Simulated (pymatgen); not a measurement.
# X-ray and neutron powder patterns of V₃Au

V₃Au (space group Pm3̄n, No. 223), with a = 4.853 Å (computed by DFT). The two patterns below are simulations from the same structure, for Cu Kα radiation (1.5418 Å) and neutrons of 1.622 Å (without magnetic scattering). The axis d doesn’t depend on the wavelength, so lines of the same planes stand at the same place.

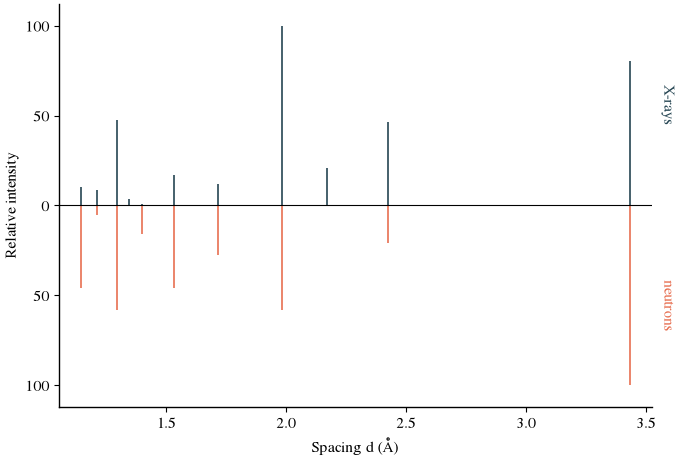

In the range that both cover, (211) (d = 1.981 Å) is the strongest line with X-rays and (110) (d = 3.432 Å) with neutrons. (411) goes from 10 % with X-rays to 46 % with neutrons. (211) goes from 100 % with X-rays to 58 % with neutrons. X-rays scatter from electrons, so Au with 79 of them outweighs V with 23, and the atoms' scattering falls off towards small d. Neutrons scatter from nuclei, without such a fall-off, and with scattering lengths that have nothing to do with the number of electrons: 7.6 fm for Au and −0.4 fm for V. The negative sign of V means a phase opposite to that of the other nuclei. The X-ray pattern was computed with B factors of 0.3 to 0.4 Å², the neutron pattern with the atoms at rest. Both patterns are scaled to their strongest line in the range shown; lines under about 1 % are missing. The structure is taken as given: this run doesn't tell whether it is the form that the compound takes at room conditions.

Run times and hardware (pymatgen, V3Au), all on 1 thread of Arm Neoverse V1, shared host:

| run | wall time |
| --- | --- |
| X-ray powder pattern | 1.6 s |
| neutron powder pattern | 1.6 s |
